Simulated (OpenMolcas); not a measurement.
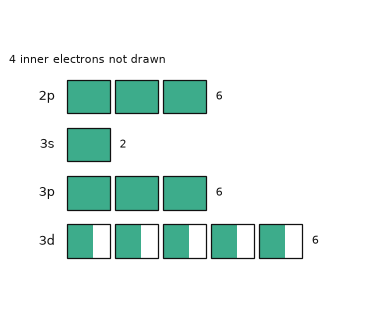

Figure 1. The outer shells of the leading configuration of the lowest level: a box for each of the 2l + 1 orbitals, shaded by the share of the shell that is filled, with the electron count at the right.

# Multiconfigurational calculation: Fe²⁺ (part 1 of 2)

- system: Fe²⁺, among 6 point charges of −2.2 e at 1.93 Å, trigonal prism (D3h), axial distortion 1.11, whose field is part of the energies.
- method: state-averaged CASSCF, active space 6 electrons in the shell 3d, basis ANO-RCC-VTZP, DKH2 scalar Hamiltonian, spin-orbit coupling by RASSI with atomic mean-field integrals (OpenMolcas)

**The input**
```
&GATEWAY
Coord
1

Fe 0.0 0.0 0.0
Basis=ANO-RCC-VTZP
Group=NoSym
NoMove
AngMom=0.0 0.0 0.0
AMFI
XField
6 Angstrom 0
1.571263 0.000000 1.120729 -2.200000
-0.785631 1.360753 1.120729 -2.200000
-0.785631 -1.360753 1.120729 -2.200000
1.571263 0.000000 -1.120729 -2.200000
-0.785631 1.360753 -1.120729 -2.200000
-0.785631 -1.360753 -1.120729 -2.200000
&SEWARD
&RASSCF
FileOrb=start.orb
Symmetry=1
Spin=5
nActEl=6 0 0
Inactive=9
Ras2=5
CIRoot=5 5 1
SDav=5
CIMx=300
Iter=120 100
PrWF=0.3
OrbListing=Nothing
MaxOrb=0
SupSym
1
15 10 11 12 13 14 27 28 29 30 31 32 33 34 35 36
>>> COPY $Project.JobIph JOB001
&RASSCF
FileOrb=start.orb
Symmetry=1
Spin=3
nActEl=6 0 0
Inactive=9
Ras2=5
CIRoot=45 45 1
SDav=45
CIMx=300
Iter=120 100
PrWF=0.3
OrbListing=Nothing
MaxOrb=0
SupSym
1
15 10 11 12 13 14 27 28 29 30 31 32 33 34 35 36
>>> COPY $Project.JobIph JOB002
&RASSCF
FileOrb=start.orb
Symmetry=1
Spin=1
nActEl=6 0 0
Inactive=9
Ras2=5
CIRoot=50 50 1
SDav=50
CIMx=300
Iter=120 100
PrWF=0.3
OrbListing=Nothing
MaxOrb=0
SupSym
1
15 10 11 12 13 14 27 28 29 30 31 32 33 34 35 36
>>> COPY $Project.JobIph JOB003
&RASSI
NrOfJobIphs=3 5 45 50
1 2 3 4 5
1 2 3 4 5 6 7 8 9 10 11 12 13 14 15 16 17 18 19 20 21 22 23 24 25 26 27
28 29 30 31 32 33 34 35 36 37 38 39 40 41 42 43 44 45
1 2 3 4 5 6 7 8 9 10 11 12 13 14 15 16 17 18 19 20 21 22 23 24 25 26 27
28 29 30 31 32 33 34 35 36 37 38 39 40 41 42 43 44 45 46 47 48 49 50
IphNames
JOB001
JOB002
JOB003
EJob
SpinOrbit
DIPRint=1.0
SOCoupling=1000.0
Subsets=2
Property=9
'ANGMOM' 1 'ANGMOM' 2 'ANGMOM' 3 'MLTPL  1' 1 'MLTPL  1' 2 'MLTPL  1' 3
'AMFI' 1 'AMFI' 2 'AMFI' 3
SOProperty=3
'ANGMOM' 1 'ANGMOM' 2 'ANGMOM' 3
```

The file start.orb holds starting orbitals from an earlier step. A driver script formed the levels outside the program, from RASSI's spin-orbit matrix and the active-space energies, averaged over the components of each term or state.

Hardware: 1 thread of Arm Neoverse V1, 24 GiB of memory available, shared host.

Run as:
```bash
OMP_NUM_THREADS=1 MOLCAS_MEM=1689 MOLCAS_PROJECT=a pymolcas a.inp > a.log  # once for each step of the input, in one work folder
```

**Output (extracts)**
```
--- SEWARD ---
Basis set label: FE.ANO-RCC...6S5P3D2F1G.

      Electronic valence basis set:
      ------------------
      Associated Effective Charge  26.000000 au
      Associated Actual Charge     26.000000 au
      Nuclear Model: Point charge

      Shell  nPrim  nBasis  Cartesian Spherical Contaminant
         s      21       6        X
         p      15       5        X
         d      10       3                 X
         f       6       2                 X
         g       4       1                 X
                  Relativistic Douglas-Kroll-Hess integrals:
                    - DKH order of Hamiltonian: 2
                    - DKH order of Properties : 0
                  Atomic mean-field integrals
--- RASSCF ---
Wave function specifications:
      -----------------------------

      Number of closed shell electrons          18
      Number of electrons in active shells       6
      Max number of holes in RAS1 space          0
      Max nr of electrons in RAS3 space          0
      Number of inactive orbitals                9
      Number of active orbitals                  5
      Number of secondary orbitals              45
      Spin quantum number                      2.0
      State symmetry                             1
Orbital specifications:
      -----------------------

      Symmetry species                           1
                                                 a
      Frozen orbitals                            0
      Inactive orbitals                          9
      Active orbitals                            5
      RAS1 orbitals                              0
      RAS2 orbitals                              5
      RAS3 orbitals                              0
      Secondary orbitals                        45
      Deleted orbitals                           0
      Number of basis functions                 59
      Number of CSFs                             5
      Number of root(s) required                 5
      Iter CI   SX   CI       RASSCF       Energy    max ROT     max BLB   max BLB  Level Ln srch  Step   QN
          iter iter root      energy       change     param      element    value   shift minimum  type update
 Nr of preliminary CI iterations:   1
      Total energies have been shifted. Add                -1000.00 au
        1   1   15    0  -277.73091343    0.00E+00   1.36E-01*  11  28 1  1.59E-01*  0.00   0.00    SX    NO
 ###############################################################################
 ###############################################################################
 ###                                                                         ###
 ###                                                                         ###
 ###    WARNING: Large orbital rotation.                                     ###
 ###                                                                         ###
 ###                                                                         ###
 ###############################################################################
 ###############################################################################
        ...
       11   1   13    0  -277.77450070   -1.17E-06* -1.11E-03   12  29 1  2.55E-04*  0.00   0.65    QN   YES
       12   1   13    0  -277.77450136   -6.67E-07* -1.34E-04    9  23 1 -1.13E-04*  0.00   0.89    QN   YES
       13   1    9    0  -277.77450139   -3.06E-08*  4.51E-05   13  30 1 -2.41E-05   0.00   0.78    QN   YES
       14   1    6    0  -277.77450140   -3.61E-09  -4.74E-06   13  35 1  6.35E-06   0.00   0.93    QN   YES
      Convergence after 14 iterations
       15   1    6    0  -277.77450140   -6.39E-11  -4.74E-06    9  23 1 -1.54E-06   0.00   0.93    QN   YES
      Natural orbitals and occupation numbers for root  1
      sym 1:   1.000000   1.000000   2.000000   1.000000   1.000000
      Natural orbitals and occupation numbers for root  2
      sym 1:   1.000000   1.000000   2.000000   1.000000   1.000000
      Natural orbitals and occupation numbers for root  3
      sym 1:   2.000000   1.000000   1.000000   1.000000   1.000000
::    RASSCF root number  1 Total energy:  -1277.79449853
::    RASSCF root number  2 Total energy:  -1277.77527173
::    RASSCF root number  3 Total energy:  -1277.77527173
::    RASSCF root number  4 Total energy:  -1277.76373253
::    RASSCF root number  5 Total energy:  -1277.76373248
--- RASSCF ---
Wave function specifications:
      -----------------------------

      Number of closed shell electrons          18
      Number of electrons in active shells       6
      Max number of holes in RAS1 space          0
      Max nr of electrons in RAS3 space          0
      Number of inactive orbitals                9
      Number of active orbitals                  5
      Number of secondary orbitals              45
      Spin quantum number                      1.0
      State symmetry                             1
Orbital specifications:
      -----------------------

      Symmetry species                           1
                                                 a
      Frozen orbitals                            0
      Inactive orbitals                          9
      Active orbitals                            5
      RAS1 orbitals                              0
      RAS2 orbitals                              5
      RAS3 orbitals                              0
      Secondary orbitals                        45
      Deleted orbitals                           0
      Number of basis functions                 59
      Number of CSFs                            45
      Number of root(s) required                45
      Iter CI   SX   CI       RASSCF       Energy    max ROT     max BLB   max BLB  Level Ln srch  Step   QN
          iter iter root      energy       change     param      element    value   shift minimum  type update
 Nr of preliminary CI iterations:   1
      Total energies have been shifted. Add                -1000.00 au
        1   1   19    0  -277.61930490    0.00E+00   7.96E-02   11  28 1 -1.77E-02*  0.00   0.00    SX    NO
        2   1   18    0  -277.61640966    2.90E-03* -9.64E-02    9  23 1 -4.67E-02*  0.00   0.00    SX    NO
        3   1   26    0  -277.61498978    1.42E-03*  2.00E-01*   9  23 1  6.55E-02*  0.00   0.00    SX    NO
        4   1   17    0  -277.58379163    3.12E-02* -1.83E-01*   9  23 1 -1.34E-01*  0.00   0.00    SX    NO
        5   1   27    0  -277.59502698   -1.12E-02* -1.38E-01*   9  23 1  1.70E-01*  0.00   0.53    SX   YES
        6   1   18    0  -277.61016440   -1.51E-02*  2.68E-02   12  29 1  4.32E-02*  0.00   0.67    QN   YES
        7   1   18    0  -277.61304296   -2.88E-03*  6.35E-02    9  23 1 -4.92E-02*  0.00   2.22    QN   YES
        8   1   19    0  -277.61807175   -5.03E-03* -3.69E-02    8  22 1 -5.01E-02*  0.00   1.30    QN   YES
        9   1   17    0  -277.61982025   -1.75E-03*  9.73E-03    7  21 1 -2.78E-02*  0.00   1.15    QN   YES
       10   1   16    0  -277.62045174   -6.31E-04* -4.64E-03    9  23 1 -9.40E-03*  0.00   1.48    LS   YES
       11   1   15    0  -277.62052646   -7.47E-05* -1.73E-03   12  29 1 -1.48E-03*  0.00   1.01    QN   YES
       12   1   14    0  -277.62053349   -7.02E-06*  4.47E-04    7  21 1 -2.81E-04*  0.00   0.81    QN   YES
       13   1   12    0  -277.62053437   -8.81E-07*  9.43E-05   12  29 1 -6.26E-05   0.00   1.07    QN   YES
       14   1   10    0  -277.62053438   -9.73E-09   2.50E-05   12  34 1  1.06E-05   0.00   0.95    QN   YES
      Convergence after 14 iterations
       15   1   10    0  -277.62053438   -3.62E-10   2.50E-05    9  23 1  3.43E-06   0.00   0.95    QN   YES
      Natural orbitals and occupation numbers for root  1
      sym 1:   1.959172   0.694066   1.326346   0.694068   1.326348
      Natural orbitals and occupation numbers for root  2
      sym 1:   1.959172   0.694066   1.326348   0.694068   1.326346
      Natural orbitals and occupation numbers for root  3
      sym 1:   1.858824   1.000000   1.070589   1.000000   1.070588
::    RASSCF root number  1 Total energy:  -1277.69136176
::    RASSCF root number  2 Total energy:  -1277.69136176
::    RASSCF root number  3 Total energy:  -1277.68760924
::    RASSCF root number  4 Total energy:  -1277.68760924
::    RASSCF root number  5 Total energy:  -1277.68082956
::    RASSCF root number  6 Total energy:  -1277.68082956
::    RASSCF root number  7 Total energy:  -1277.67956784
::    RASSCF root number  8 Total energy:  -1277.67956784
::    RASSCF root number  9 Total energy:  -1277.67440736
::    RASSCF root number 10 Total energy:  -1277.67040089
::    RASSCF root number 11 Total energy:  -1277.66470068
::    RASSCF root number 12 Total energy:  -1277.66470068
::    RASSCF root number 13 Total energy:  -1277.66253342
::    RASSCF root number 14 Total energy:  -1277.66253342
::    RASSCF root number 15 Total energy:  -1277.66147585
::    RASSCF root number 16 Total energy:  -1277.66147582
::    RASSCF root number 17 Total energy:  -1277.65853477
::    RASSCF root number 18 Total energy:  -1277.65433033
::    RASSCF root number 19 Total energy:  -1277.65433033
::    RASSCF root number 20 Total energy:  -1277.65094120
::    RASSCF root number 21 Total energy:  -1277.65094120
::    RASSCF root number 22 Total energy:  -1277.65067337
::    RASSCF root number 23 Total energy:  -1277.65067337
::    RASSCF root number 24 Total energy:  -1277.64484826
::    RASSCF root number 25 Total energy:  -1277.64484824
::    RASSCF root number 26 Total energy:  -1277.64394626
::    RASSCF root number 27 Total energy:  -1277.64394626
::    RASSCF root number 28 Total energy:  -1277.63648185
::    RASSCF root number 29 Total energy:  -1277.63638845
::    RASSCF root number 30 Total energy:  -1277.63638845
--- RASSCF ---
Wave function specifications:
      -----------------------------

      Number of closed shell electrons          18
      Number of electrons in active shells       6
      Max number of holes in RAS1 space          0
      Max nr of electrons in RAS3 space          0
      Number of inactive orbitals                9
      Number of active orbitals                  5
      Number of secondary orbitals              45
      Spin quantum number                      0.0
      State symmetry                             1
Orbital specifications:
      -----------------------

      Symmetry species                           1
                                                 a
      Frozen orbitals                            0
      Inactive orbitals                          9
      Active orbitals                            5
      RAS1 orbitals                              0
      RAS2 orbitals                              5
      RAS3 orbitals                              0
      Secondary orbitals                        45
      Deleted orbitals                           0
      Number of basis functions                 59
      Number of CSFs                            50
      Number of root(s) required                50
      Iter CI   SX   CI       RASSCF       Energy    max ROT     max BLB   max BLB  Level Ln srch  Step   QN
          iter iter root      energy       change     param      element    value   shift minimum  type update
 Nr of preliminary CI iterations:   1
      Total energies have been shifted. Add                -1000.00 au
        1   1   16    0  -277.54417847    0.00E+00  -3.50E-02   10  29 1  8.11E-03*  0.00   0.00    SX    NO
        2   1   18    0  -277.54375609    4.22E-04* -4.78E-02    9  23 1 -2.15E-02*  0.00   0.00    SX    NO
        3   1   22    0  -277.54307368    6.82E-04* -8.65E-02    9  23 1  3.15E-02*  0.00   0.00    SX    NO
        4   1   16    0  -277.53893672    4.14E-03* -1.07E-01*   9  23 1 -5.61E-02*  0.00   0.00    SX    NO
        5   1   25    0  -277.53725908    1.68E-03*  9.91E-02    9  23 1  7.92E-02*  0.00   0.45    SX   YES
        6   1   15    0  -277.54233991   -5.08E-03*  1.17E-02   10  29 1 -2.15E-02*  0.00   0.68    QN   YES
        7   1   18    0  -277.54297955   -6.40E-04*  4.31E-02    9  23 1 -2.21E-02*  0.00   2.50    QN   YES
        8   1   15    0  -277.54443696   -1.46E-03* -3.01E-03    7  21 1 -8.03E-03*  0.00   1.02    QN   YES
        9   1   14    0  -277.54449634   -5.94E-05* -1.28E-03    7  21 1 -1.73E-03*  0.00   1.27    QN   YES
       10   1   12    0  -277.54449957   -3.23E-06* -1.78E-04   10  29 1 -5.82E-05   0.00   0.95    QN   YES
       11   1   12    0  -277.54449961   -3.85E-08*  3.72E-05    7  21 1  2.56E-05   0.00   0.83    QN   YES
       12   1    7    0  -277.54449961   -2.22E-09   4.36E-06   10  29 1 -2.07E-06   0.00   0.98    QN   YES
      Convergence after 12 iterations
       13   1    7    0  -277.54449961   -1.73E-11   4.36E-06    8  46 1 -4.23E-07   0.00   0.98    QN   YES
      Natural orbitals and occupation numbers for root  1
      sym 1:   1.000001   2.000000   1.000000   0.999999   1.000000
      Natural orbitals and occupation numbers for root  2
      sym 1:   1.000001   2.000000   1.000000   0.999999   1.000000
      Natural orbitals and occupation numbers for root  3
      sym 1:   0.625802   1.886573   1.430912   0.625801   1.430912
::    RASSCF root number  1 Total energy:  -1277.64026768
::    RASSCF root number  2 Total energy:  -1277.64026768
::    RASSCF root number  3 Total energy:  -1277.63942977
::    RASSCF root number  4 Total energy:  -1277.63573151
::    RASSCF root number  5 Total energy:  -1277.63573151
::    RASSCF root number  6 Total energy:  -1277.63381309
::    RASSCF root number  7 Total energy:  -1277.63381309
::    RASSCF root number  8 Total energy:  -1277.62613766
::    RASSCF root number  9 Total energy:  -1277.62613766
::    RASSCF root number 10 Total energy:  -1277.62491050
::    RASSCF root number 11 Total energy:  -1277.62491050
::    RASSCF root number 12 Total energy:  -1277.62343598
::    RASSCF root number 13 Total energy:  -1277.62343598
::    RASSCF root number 14 Total energy:  -1277.61728116
::    RASSCF root number 15 Total energy:  -1277.61728116
::    RASSCF root number 16 Total energy:  -1277.61194338
::    RASSCF root number 17 Total energy:  -1277.61134700
::    RASSCF root number 18 Total energy:  -1277.61134700
::    RASSCF root number 19 Total energy:  -1277.60869062
::    RASSCF root number 20 Total energy:  -1277.60869060
::    RASSCF root number 21 Total energy:  -1277.59170252
::    RASSCF root number 22 Total energy:  -1277.59170252
::    RASSCF root number 23 Total energy:  -1277.58627475
::    RASSCF root number 24 Total energy:  -1277.58086840
::    RASSCF root number 25 Total energy:  -1277.58086840
::    RASSCF root number 26 Total energy:  -1277.57818520
::    RASSCF root number 27 Total energy:  -1277.56867549
::    RASSCF root number 28 Total energy:  -1277.56867548
::    RASSCF root number 29 Total energy:  -1277.54979216
::    RASSCF root number 30 Total energy:  -1277.54979216
```

(Continued in part 2.) Outcome of the run: converged.

The OpenMolcas run behind this needed 30 s (wall time) on one thread of Arm Neoverse V1. The machine was shared, so the time is rough.
